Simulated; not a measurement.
**Single-point calculation of LaY3O6**

- system: LaY3O6 (R3, 10 atoms in the cell)
- method: DFT PBE, scalar-relativistic, plane waves, PAW, no spin polarisation

The structure was made by a generator, so it may or may not be a known phase. Figures and captions count atoms from 1; the log counts them from 0 in places.

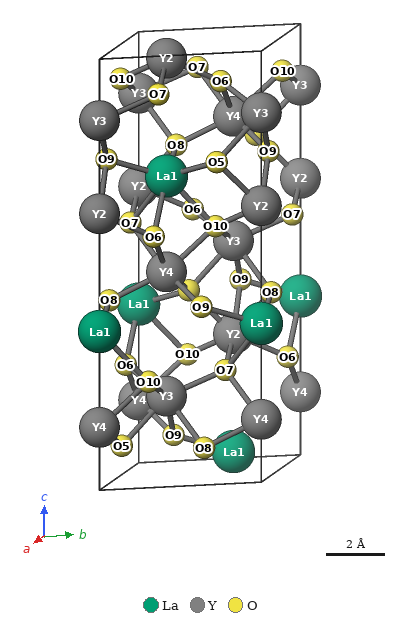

**Figure 1.** The input geometry (ball-and-stick view of the cell 3 times as large as that of the calculation, set on its symmetry axes, seen slightly off an axis; atoms are numbered from 1 in the order of the input). An atom can appear more than once, as a periodic image.

Input:
```yaml
crystal:
  lattice:
    - [2.9556918956, 1.7064695116, 5.1004609081]
    - [-2.9556918956, 1.7064695116, 5.1004609081]
    - [0.0, -3.4129390232, 5.1004609081]
  atoms:
    - { symbol: La, position: [0.6318091663, 0.6318091663, 0.6318091663] }
    - { symbol: "Y", position: [0.3586765097, 0.3586765097, 0.3586765097] }
    - { symbol: "Y", position: [0.1425379304, 0.1425379304, 0.1425379304] }
    - { symbol: "Y", position: [0.8541303337, 0.8541303337, 0.8541303337] }
    - { symbol: O, position: [0.9815592701, 0.5481066389, 0.2226780231] }
    - { symbol: O, position: [0.7459979247, 0.0572181052, 0.4572860978] }
    - { symbol: O, position: [0.4572860978, 0.7459979247, 0.0572181052] }
    - { symbol: O, position: [0.5481066389, 0.2226780231, 0.9815592701] }
    - { symbol: O, position: [0.2226780231, 0.9815592701, 0.5481066389] }
    - { symbol: O, position: [0.0572181052, 0.4572860978, 0.7459979247] }
basis:
  ecutwfc: 420
kpoints:
  mp_grid: { grid: [6, 6, 6] }
  band_path: { path: [VBM, CBM], npoints: 2 }
hamiltonian:
  xc: pbe
scf:
  occupations: { method: gaussian, width: 0.02 }
output:
  forces: false
  stress: false
  eigenvalues: true
checkpoint:
  read: start.run
  write: ck
  compress: false
  write_wavefunctions: false
  write_every: 100000
```

Hardware: 4 threads of Intel Xeon @ 2.50GHz (Skylake/Cascade Lake), 189 GiB of memory available, shared host.

Launched with:
```bash
dft run input.yaml --threads 4 --pin off --max-ram 8192MiB --backend cpu --events-out ev --progress --plain --runs-dir out
```

Log:
```
Warning: checkpoint.read: basis.xc_grid differs: saved 2, current 1 (points along each axis for each point of the dense box; where the key is left out runs that use forces, runs that use the stress, dielectric runs by a finite field, finite-displacement phonons, runs of phonons.displacement_patterns under a GGA or a meta-GGA, phonons by method: dfpt, dielectric runs by the response, runs on support functions, runs on PAW files under a meta-GGA or a hybrid on one, runs at kind: all_electron or under a hybrid on a GGA, runs under a text's formulas of a gradient, and runs on PAW files that evaluate rPW86 or Becke's exchange or LYP's correlation can take a finer level, which can go by the root key accuracy; a number is taken as typed: the saved number, typed, holds this deck to the state's level, where the deck is accepted there); the SCF iterates at this deck's level from the saved density; a trajectory continued from that state goes on on another energy surface; basis.xc_grid: 2, typed and accepted, keeps it on the saved one
Engine: dft, x86_64-unknown-linux-gnu
Pseudopotentials: kind: paw
Pseudopotential: La, paw, valence charge 11, recommended cutoff 420 eV (normal), La.paw
Pseudopotential: Y, paw, valence charge 11, recommended cutoff 420 eV (normal), Y.paw
Pseudopotential: O, paw, valence charge 6, recommended cutoff 420 eV (normal), O.paw
Functional definition: PBE
  parameter kappa = 0.804
  parameter beta = 0.06672455060314922
  exchange = pbe_x(kappa = kappa, mu = beta*pi^2/3)
  correlation = pbe_c(beta = beta)
Crystal: 10 atoms, lattice volume = 154.354 Å³
Basis set: ecut = 420 eV, 3029 PW (Γ)
Bands: 50, of which v1, the nominal top of the filled ones, is band 40 counted from 1 (39 counted from 0)
Symmetry: 3 space group operations
Space group: R3 (ITA 146), of the structure as read, at distance tolerance 5.4e-5 Å
k-points: 40 of 216 (time reversal used)
Non-local potential: La, projectors of the file, l = 0: 3, l = 1: 2, l = 2: 2, l = 3: 3
Non-local potential: Y, projectors of the file, l = 0: 3, l = 1: 2, l = 2: 2, l = 3: 1
Non-local potential: O, projectors of the file, l = 0: 2, l = 1: 2, l = 2: 1
PAW form: soft (Blöchl's): semilocal exchange-correlation on the pseudo side does not see the compensation charge
PAW one-centre angular grid: La, 590 points (default); XC on 64 Gauss nodes
PAW one-centre angular grid: Y, 590 points (default); XC on 64 Gauss nodes
PAW one-centre angular grid: O, 110 points (default); XC on 64 Gauss nodes
Initial density: read from a saved state, or passed on in memory by an earlier SCF of this step, an earlier step, the calling program or the single point that the run made first
Initial wavefunctions: pseudopotential atomic-orbital guess
Functional: x = pbe(κ = 0.804, μ = 0.2195149727645171), c = pbe(β = 0.06672455060314922)
iter 1 solved again at ethr=9.49e-8 eV; its pass at ethr=3.10e-3 eV (dr2=7.60e-5 eV) is discarded
SCF iter   1: F=—  HF=-21220.745136 eV  |F-HF|=—  |Δ(HF+E_count)|=         —  Δρ=3.85e-6  dr2=2.77e-8  ethr=9.49e-8  ⟨swp⟩=3.8  Hψ=13430  notcnv=0
preconditioner: auto → Resta (q_TF=auto, 2.445 Å⁻¹)  ε∞=4.1  [insulator: Δε(μ)=4.261 eV  Ē_g=14.513 eV  σ=0.020 eV  W_gap=1.00  n_scr=32 (ndim 8)  ℏωp=25.4 eV  f_vac=0.016  D(μ)=0.00/eV (n_scr^D=0)  ε∞_Penn≈4.1]
SCF iter   2: F=-21220.745136 eV  HF=-21220.745136 eV  |F-HF|=1.64e-8  |Δ(HF+E_count)|=   9.00e-8  Δρ=2.50e-6  dr2=1.40e-8  ethr=3.46e-11  ⟨swp⟩=6.4  Hψ=6632  notcnv=0
SCF 1 converged in 2 iterations: F = -21220.745136 eV  dr2 = 1.40e-8
  greatest PAW one-centre occupation: 0.994 electrons in one spin orbital (limit 2), on the Y atom at site 3 (counted from 0), in its partial waves of l = 0
NSCF: frozen V_eff on 40 k-points
NSCF: frozen V_eff on 40 k-points
NSCF: frozen V_eff on 40 k-points
NSCF: frozen V_eff on 40 k-points
NSCF: frozen V_eff on 40 k-points
NSCF: frozen V_eff on 10 k-points
NSCF: frozen V_eff on 4 k-points
NSCF: frozen V_eff on 17 k-points
NSCF: frozen V_eff on 9 k-points
NSCF: frozen V_eff on 17 k-points
NSCF: frozen V_eff on 6 k-points
NSCF: frozen V_eff on 14 k-points
NSCF: frozen V_eff on 6 k-points
NSCF: frozen V_eff on 3 k-points
SCF converged after 2 iterations
Free energy (F): -21220.745136 eV
Harris-Foulkes:  -21220.745136 eV  (|F-HF|=1.64e-8)
Internal energy: -21220.745136 eV  (E = F + TS)
E sigma→0 (E₀):  -21220.745136 eV
Fermi energy:    10.452722 eV
--- Per-component energies (eV) ---
  E_band       = -298.703083
  E_kinetic    = 2165.636093
  E_local      = -4050.282226  (includes V_loc(G=0)·N_el)
  E_nonlocal   = 531.974571
  E_hartree    = 1406.134073
  E_xc         = -1110.721290
  E_vxc        = -1320.856512  (∫ρ·V_xc dr)
  E_paw        = -14840.816341  (= ΣΔE_a)
  E_vpaw       = -437.456925  (= ΣTr[D̂ρ^β])
  E_aug_tail   = 0.014616  (compensation charges beyond the density's cutoff)
  E_ewald      = -5322.684633
  E_smearing   = -0.000000  (= −TS)
  E_closure    = 0.000000  (closes the sum)
  Σ components = -21220.745136   (vs F -21220.745136, Δ=0.00e0)
--- Band table (eV; the first three rows and the last of 40) ---
  k-point 0: bands = ["-31.3757", "-31.2517", "-31.1469", "-21.3077", "-12.0498", "-11.9524", "-11.9524", "-11.5430", "-11.5430", "-11.3958", "-11.2570", "-11.2570", "-11.2475", "-7.5453", "-7.5453", "-7.4825", "-6.8273", "-6.5352", "-6.5352", "-4.5681", "-4.2706", "-4.2706", "5.6784", "6.1292", "6.1292", "6.2137", "6.2475", "6.2475", "6.8945", "6.8945", "7.0847", "7.0847", "7.0970", "7.4237", "7.6153", "7.6153", "7.8888", "7.9626", "7.9626", "8.0858", "12.5832", "13.3347", "13.4418", "13.4418", "13.4818", "13.5423", "13.5423", "13.7764", "14.0613", "14.0613"]
  k-point 1: bands = ["-31.3741", "-31.2523", "-31.1478", "-21.3079", "-12.0679", "-11.9467", "-11.9073", "-11.5809", "-11.5046", "-11.4245", "-11.3015", "-11.2457", "-11.2399", "-7.7212", "-7.5504", "-7.1763", "-6.8678", "-6.5836", "-6.5011", "-4.5999", "-4.2838", "-4.2543", "5.5986", "6.0531", "6.0938", "6.2665", "6.3594", "6.4330", "6.7505", "6.8592", "6.9323", "7.0901", "7.1044", "7.3444", "7.4898", "7.6460", "7.8129", "8.0062", "8.0381", "8.1610", "12.8039", "13.2861", "13.3905", "13.4363", "13.4794", "13.5485", "13.5909", "13.7518", "13.9018", "13.9808"]
  k-point 2: bands = ["-31.3708", "-31.2536", "-31.1498", "-21.3085", "-12.0447", "-11.9284", "-11.8732", "-11.6160", "-11.5223", "-11.4761", "-11.3289", "-11.2505", "-11.2235", "-7.7153", "-7.5557", "-7.1208", "-6.7597", "-6.6136", "-6.4891", "-4.6424", "-4.3113", "-4.2443", "5.6111", "5.9990", "6.1020", "6.2084", "6.2895", "6.5200", "6.6596", "6.7767", "6.9392", "6.9958", "7.0795", "7.2758", "7.4485", "7.6165", "7.8573", "7.9735", "8.0222", "8.2581", "12.9577", "13.1271", "13.3515", "13.4532", "13.5069", "13.5645", "13.6639", "13.7368", "13.7685", "14.0221"]
  k-point 39: bands = ["-31.3695", "-31.2577", "-31.1471", "-21.3089", "-11.9347", "-11.9347", "-11.8863", "-11.5851", "-11.5851", "-11.5551", "-11.3005", "-11.2479", "-11.2479", "-7.5094", "-7.5094", "-7.5025", "-6.6794", "-6.5034", "-6.5034", "-4.5946", "-4.3226", "-4.3226", "5.9064", "5.9897", "6.2837", "6.2837", "6.3679", "6.3679", "6.6370", "6.6370", "6.7410", "6.9669", "6.9669", "7.0604", "7.6662", "7.6662", "7.8186", "7.8486", "7.8486", "8.0991", "13.3695", "13.5227", "13.5227", "13.5436", "13.5436", "13.6328", "13.6603", "14.1377", "14.1377", "14.3564"]
```

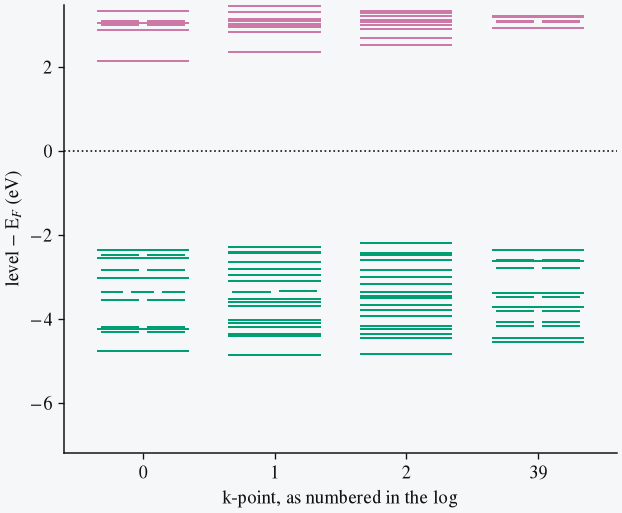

**Figure 2.** Kohn–Sham levels near the Fermi level (dotted) at the few k-points that the log prints; levels within 0.02 eV of each other stand side by side. Among these points the highest filled and lowest empty levels are 4.33 eV apart; the gap on the full mesh, 4.26 eV, has an edge at a point that isn't printed.

Results in brief:

| quantity | value |
| --- | --- |
| outcome | converged |
| space group (tolerance 0.01 Å) | R3 (146) |
| electrons treated | 80 |
| free energy | −21220.7451 eV |
| Fermi energy | 10.453 eV |
| gap on the k-point mesh | 4.26 eV |
| gap on the band path | 4.25 eV |
| wall time | 46 s (CPU time 2.9 min) |
| peak memory | 0.64 GiB |
